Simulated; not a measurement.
# ZnO (P6_3mc): the host for defect calculations, part 2 of 3

Aim: the runs on the perfect crystal ZnO (P6_3mc) that a defect calculation needs first.

Plane-wave PAW DFT, r2SCAN; relaxation of the host's cell and atoms; PAW set soft_1 (the session's first sound run).

So far: Set-up; Host cell relaxation; Primitive cell on a dense mesh; Self-consistent run.

### 5. Defect free supercell relaxed from its symmetric sites

This cell, the one that will hold the defects, is built from the relaxed host. Its coarser k-points can move the atoms a little, so it is relaxed from the symmetric sites, as the reference for the test of stability.

This step: plane-wave PAW DFT, r2SCAN; relaxation of the defect-free supercell from its symmetric sites; PAW set soft_1.

Contents of pristine.symmetric/input.yaml:

```yaml
crystal:
  lattice:
    - [6.4697909873, 0.0, 0.0]
    - [-3.2348954936, 5.6030033522, 0.0]
    - [0.0, 0.0, 10.4244170012]
  atoms:
    - { symbol: Zn, position: [0.3333333334, 0.1666666666, 0.250208758] }
    - { symbol: Zn, position: [0.1666666666, 0.3333333334, 0.000208758] }
    - { symbol: O, position: [0.3333333334, 0.1666666666, 0.439946242] }
    - { symbol: O, position: [0.1666666666, 0.3333333334, 0.189946242] }
    - { symbol: Zn, position: [0.3333333334, 0.1666666666, 0.750208758] }
    - { symbol: Zn, position: [0.1666666666, 0.3333333334, 0.500208758] }
    - { symbol: O, position: [0.3333333334, 0.1666666666, 0.939946242] }
    - { symbol: O, position: [0.1666666666, 0.3333333334, 0.689946242] }
    - { symbol: Zn, position: [0.3333333334, 0.6666666666, 0.250208758] }
    - { symbol: Zn, position: [0.1666666666, 0.8333333333, 0.000208758] }
    - { symbol: O, position: [0.3333333334, 0.6666666666, 0.439946242] }
    - { symbol: O, position: [0.1666666666, 0.8333333333, 0.189946242] }
    - { symbol: Zn, position: [0.3333333334, 0.6666666666, 0.750208758] }
    - { symbol: Zn, position: [0.1666666666, 0.8333333333, 0.500208758] }
    - { symbol: O, position: [0.3333333334, 0.6666666666, 0.939946242] }
    - { symbol: O, position: [0.1666666666, 0.8333333333, 0.689946242] }
    - { symbol: Zn, position: [0.8333333333, 0.1666666666, 0.250208758] }
    - { symbol: Zn, position: [0.6666666666, 0.3333333334, 0.000208758] }
    - { symbol: O, position: [0.8333333333, 0.1666666666, 0.439946242] }
    - { symbol: O, position: [0.6666666666, 0.3333333334, 0.189946242] }
    - { symbol: Zn, position: [0.8333333333, 0.1666666666, 0.750208758] }
    - { symbol: Zn, position: [0.6666666666, 0.3333333334, 0.500208758] }
    - { symbol: O, position: [0.8333333333, 0.1666666666, 0.939946242] }
    - { symbol: O, position: [0.6666666666, 0.3333333334, 0.689946242] }
    - { symbol: Zn, position: [0.8333333333, 0.6666666666, 0.250208758] }
    - { symbol: Zn, position: [0.6666666666, 0.8333333333, 0.000208758] }
    - { symbol: O, position: [0.8333333333, 0.6666666666, 0.439946242] }
    - { symbol: O, position: [0.6666666666, 0.8333333333, 0.189946242] }
    - { symbol: Zn, position: [0.8333333333, 0.6666666666, 0.750208758] }
    - { symbol: Zn, position: [0.6666666666, 0.8333333333, 0.500208758] }
    - { symbol: O, position: [0.8333333333, 0.6666666666, 0.939946242] }
    - { symbol: O, position: [0.6666666666, 0.8333333333, 0.689946242] }
basis:
  ecutwfc: 500
  xc_grid: 2
hamiltonian:
  xc: r2scan
  pseudopotentials: { kind: paw, paw: { folder: soft_1 } }
kpoints:
  mp_grid: { grid: [1, 1, 1], shift: [0.25, 0.25, 0.25] }
scf:
  occupations: { method: fermi_dirac, width: 0.01 }
  max_iter: 80
output:
  forces: true
relax:
  f_tol: 0.01
  max_steps: 60
  escape_saddle: false
checkpoint:
  write: "../pristine.symmetric.run"
  compress: false
  write_wavefunctions: false
  write_every: 100000
```

The run is started by

```console
> dft run input.yaml --threads 4 --pin off --max-ram 7536MiB --backend cpu --events-out ev --progress --plain --runs-dir out
```

Numbers of over 12 decimals in the logs are rounded to 6 here.

The program printed:

```text
[...]
Crystal: 32 atoms, lattice volume = 377.888 Å³
Basis set: ecut = 500 eV, 9573 PW (Γ), exchange–correlation on 96×96×160 points (8 copies of the dense FFT grid, shifted against one another)
Bands: 176, of which v1, the nominal top of the filled ones, is band 144 counted from 1 (143 counted from 0)
Symmetry: 16 space group operations
k-points: 1
[...]
SCF iter   1: F=—  HF=-62328.672579 eV  |F-HF|=—  |Δ(HF+E_count)|=         —  Δρ=1.25e-1  dr2=3.06e1  dr2_τ=6.19e-1  ethr=3.10e-3  ⟨swp⟩=6.0  Hψ=757  notcnv=0  defer=1
[...]
SCF iter   9: F=-62320.636625 eV  HF=-62320.636625 eV  |F-HF|=1.49e-7  |Δ(HF+E_count)|=   4.25e-7  Δρ=1.28e-5  dr2=3.76e-7  dr2_τ=2.43e-8  ethr=8.68e-10  ⟨swp⟩=3.0  Hψ=713  notcnv=0
SCF 1 converged in 9 iterations: F = -62320.636625 eV  dr2 = 3.76e-7
[...]
relax step   1: F+E_penalty+E_count = -62320.63662523 eV  Δ(F+E_penalty+E_count) = +0.000e0 eV  max|allowed force component| = 5.776e-2 eV/Å  Δτ_max = 0.0000 Å  (9 SCF iters, dr2 threshold 2.50e-6 eV, accepted)
[...]
relax step   2: F+E_penalty+E_count = -62320.64111137 eV  Δ(F+E_penalty+E_count) = -4.486e-3 eV  max|allowed force component| = 4.610e-2 eV/Å  Δτ_max = 0.0053 Å  (6 SCF iters, dr2 threshold 2.08e-7 eV, accepted)
relax step   3: F+E_penalty+E_count = -62320.64747163 eV  Δ(F+E_penalty+E_count) = -6.360e-3 eV  max|allowed force component| = 9.822e-3 eV/Å  Δτ_max = 0.0141 Å  (7 SCF iters, dr2 threshold 1.33e-7 eV, accepted)
[...]
SCF iter   2: F=-62320.647472 eV  HF=-62320.647472 eV  |F-HF|=4.91e-9  |Δ(HF+E_count)|=   6.37e-9  Δρ=1.84e-6  dr2=1.39e-8  dr2_τ=2.71e-10  ethr=1.20e-11  ⟨swp⟩=3.0  Hψ=442  notcnv=0
SCF 4 converged in 2 iterations: F = -62320.647472 eV  dr2 = 1.39e-8
relax step   4: F+E_penalty+E_count = -62320.64747164 eV  Δ(F+E_penalty+E_count) = -4.919e-9 eV  max|allowed force component| = 9.820e-3 eV/Å  Δτ_max = 0.0000 Å  (2 SCF iters, accepted)
[...]
SCF iter   2: F=-62320.647472 eV  HF=-62320.647472 eV  |F-HF|=2.49e-9  |Δ(HF+E_count)|=   3.73e-9  Δρ=1.22e-6  dr2=6.43e-9  dr2_τ=1.17e-10  ethr=4.83e-12  ⟨swp⟩=2.0  Hψ=324  notcnv=0
SCF 5 converged in 2 iterations: F = -62320.647472 eV  dr2 = 6.43e-9
SCF converged after 2 iterations
Free energy (F): -62320.647472 eV
[...]
Internal energy: -62320.647472 eV  (E = F + TS)
E sigma→0 (E₀):  -62320.647472 eV
Fermi energy:    8.399435 eV
[...]
--- Forces (eV/Å), atoms counted from 1 ---
  atom   1  Zn    -0.00750084     0.00449955     0.00094797
  atom   2  Zn     0.00764714    -0.00424615     0.00094797
  atom   3  O     -0.00982102     0.00549762    -0.00024278
  atom   4  O      0.00967159    -0.00575644    -0.00024278
  atom   5  Zn    -0.00750084     0.00449955     0.00094797
  atom   6  Zn     0.00764714    -0.00424615     0.00094797
  atom   7  O     -0.00982102     0.00549762    -0.00024278
  atom   8  O      0.00967159    -0.00575644    -0.00024278
  atom   9  Zn    -0.00750084     0.00449955     0.00094797
  atom  10  Zn     0.00764714    -0.00424615     0.00094797
  atom  11  O     -0.00982102     0.00549762    -0.00024278
  atom  12  O      0.00967159    -0.00575644    -0.00024278
  atom  13  Zn    -0.00750084     0.00449955     0.00094797
  atom  14  Zn     0.00764714    -0.00424615     0.00094797
  atom  15  O     -0.00982102     0.00549762    -0.00024278
  atom  16  O      0.00967159    -0.00575644    -0.00024278
  atom  17  Zn    -0.00750084     0.00449955     0.00094797
  atom  18  Zn     0.00764714    -0.00424615     0.00094797
  atom  19  O     -0.00982102     0.00549762    -0.00024278
  atom  20  O      0.00967159    -0.00575644    -0.00024278
  atom  21  Zn    -0.00750084     0.00449955     0.00094797
  atom  22  Zn     0.00764714    -0.00424615     0.00094797
  atom  23  O     -0.00982102     0.00549762    -0.00024278
  atom  24  O      0.00967159    -0.00575644    -0.00024278
  atom  25  Zn    -0.00750084     0.00449955     0.00094797
  atom  26  Zn     0.00764714    -0.00424615     0.00094797
  atom  27  O     -0.00982102     0.00549762    -0.00024278
  atom  28  O      0.00967159    -0.00575644    -0.00024278
  atom  29  Zn    -0.00750084     0.00449955     0.00094797
  atom  30  Zn     0.00764714    -0.00424615     0.00094797
  atom  31  O     -0.00982102     0.00549762    -0.00024278
  atom  32  O      0.00967159    -0.00575644    -0.00024278
  max |Σ_I F_I| component: 1.13e-2 eV/Å
--- Relaxed structure (4 steps of the walk, 4 accepted, 0 SCFs on fresh bases) ---
  F+E_penalty+E_count = -62320.64747164 eV   max|allowed force component| = 9.820e-3 eV/Å
  atoms:
    - { symbol: Zn, position: [0.335002, 0.164957, 0.249815] }
    - { symbol: Zn, position: [0.164957, 0.335002, -0.000185] }
    - { symbol: O, position: [0.332417, 0.167623, 0.440340] }
    - { symbol: O, position: [0.167623, 0.332417, 0.190340] }
    - { symbol: Zn, position: [0.335002, 0.164957, 0.749815] }
    - { symbol: Zn, position: [0.164957, 0.335002, 0.499815] }
    - { symbol: O, position: [0.332417, 0.167623, 0.940340] }
    - { symbol: O, position: [0.167623, 0.332417, 0.690340] }
    - { symbol: Zn, position: [0.335002, 0.664957, 0.249815] }
    - { symbol: Zn, position: [0.164957, 0.835002, -0.000185] }
    - { symbol: O, position: [0.332417, 0.667623, 0.440340] }
    - { symbol: O, position: [0.167623, 0.832417, 0.190340] }
    - { symbol: Zn, position: [0.335002, 0.664957, 0.749815] }
    - { symbol: Zn, position: [0.164957, 0.835002, 0.499815] }
    - { symbol: O, position: [0.332417, 0.667623, 0.940340] }
    - { symbol: O, position: [0.167623, 0.832417, 0.690340] }
    - { symbol: Zn, position: [0.835002, 0.164957, 0.249815] }
    - { symbol: Zn, position: [0.664957, 0.335002, -0.000185] }
    - { symbol: O, position: [0.832417, 0.167623, 0.440340] }
    - { symbol: O, position: [0.667623, 0.332417, 0.190340] }
    - { symbol: Zn, position: [0.835002, 0.164957, 0.749815] }
    - { symbol: Zn, position: [0.664957, 0.335002, 0.499815] }
    - { symbol: O, position: [0.832417, 0.167623, 0.940340] }
    - { symbol: O, position: [0.667623, 0.332417, 0.690340] }
    - { symbol: Zn, position: [0.835002, 0.664957, 0.249815] }
    - { symbol: Zn, position: [0.664957, 0.835002, -0.000185] }
    - { symbol: O, position: [0.832417, 0.667623, 0.440340] }
    - { symbol: O, position: [0.667623, 0.832417, 0.190340] }
    - { symbol: Zn, position: [0.835002, 0.664957, 0.749815] }
    - { symbol: Zn, position: [0.664957, 0.835002, 0.499815] }
    - { symbol: O, position: [0.832417, 0.667623, 0.940340] }
    - { symbol: O, position: [0.667623, 0.832417, 0.690340] }
```

The job ended after 12 s (4 threads of AMD EPYC 7B13 (Zen 3), shared host; peak memory 0.93 GiB).

Step by step:

```
step  energy less that of the first step (eV)  largest force component (eV/Å)
   1                                   0.0000                          0.0578
   2                                  -0.0045                          0.0461
   3                                  -0.0108                          0.0098
   4                                  -0.0108                          0.0098
```

The run keeps the 16 symmetry operations that it works with, so distortions that break them were not tested.

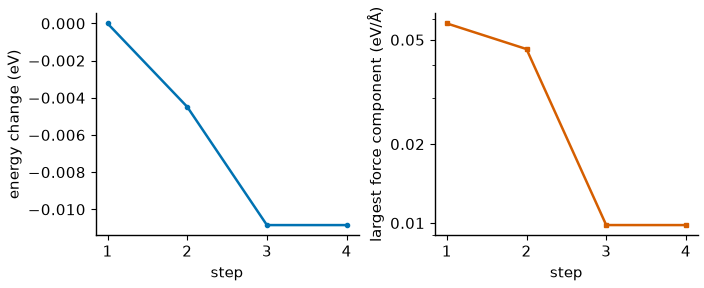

Energy and largest force along the relaxation.

The atoms that moved most (Å):

```
atom      dx      dy      dz  length
Zn13   0.016  -0.010  -0.004   0.019
 Zn6  -0.016   0.009  -0.004   0.019
 Zn9   0.016  -0.010  -0.004   0.019
 Zn2  -0.016   0.009  -0.004   0.019
Zn22  -0.016   0.009  -0.004   0.019
 Zn5   0.016  -0.010  -0.004   0.019
Zn18  -0.016   0.009  -0.004   0.019
Zn21   0.016  -0.010  -0.004   0.019
```

The relaxed structure:

```xyz
32
Lattice="6.4698 0.0000 0.0000 -3.2349 5.6030 0.0000 0.0000 0.0000 10.4244" Properties=species:S:1:pos:R:3 pbc="T T T"
Zn    1.6338    0.9243    2.6042
Zn   -0.0165    1.8770   -0.0019
O     1.6084    0.9392    4.5903
O     0.0092    1.8625    1.9842
Zn    1.6338    0.9243    7.8164
Zn   -0.0165    1.8770    5.2103
O     1.6084    0.9392    9.8025
O     0.0092    1.8625    7.1964
Zn    0.0163    3.7258    2.6042
Zn   -1.6339    4.6785   -0.0019
O    -0.0090    3.7407    4.5903
O    -1.6083    4.6640    1.9842
Zn    0.0163    3.7258    7.8164
Zn   -1.6339    4.6785    5.2103
O    -0.0090    3.7407    9.8025
O    -1.6083    4.6640    7.1964
Zn    4.8687    0.9243    2.6042
Zn    3.2184    1.8770   -0.0019
O     4.8433    0.9392    4.5903
O     3.2440    1.8625    1.9842
Zn    4.8687    0.9243    7.8164
Zn    3.2184    1.8770    5.2103
O     4.8433    0.9392    9.8025
O     3.2440    1.8625    7.1964
Zn    3.2512    3.7258    2.6042
Zn    1.6010    4.6785   -0.0019
O     3.2259    3.7407    4.5903
O     1.6266    4.6640    1.9842
Zn    3.2512    3.7258    7.8164
Zn    1.6010    4.6785    5.2103
O     3.2259    3.7407    9.8025
O     1.6266    4.6640    7.1964
```

The relaxation ends 0.3 meV an atom lower, with a largest force component of 0.0098 eV/Å.

(Continued in part 3 of 3.)

[Logs are printed without paths, hosts, clocks, repeated set-up lines and the standing remarks that a program may print on its own settings, such as how far it seeks lower states.]

[Hosts, paths, dates, database ids (printed as entryN), source tags and the programs' standing remarks are cut or masked in the printed files.]

[Runs of the host that timed out are not shown.]

[For some hosts the program warned that the k-mesh of the response run may be too coarse for force constants and the static dielectric constant; such warnings are not always shown.]

[The program warned that the k-mesh of a response run behind this text may be too coarse: force constants, and the static dielectric constant and all else formed from them, are not shown converged.]
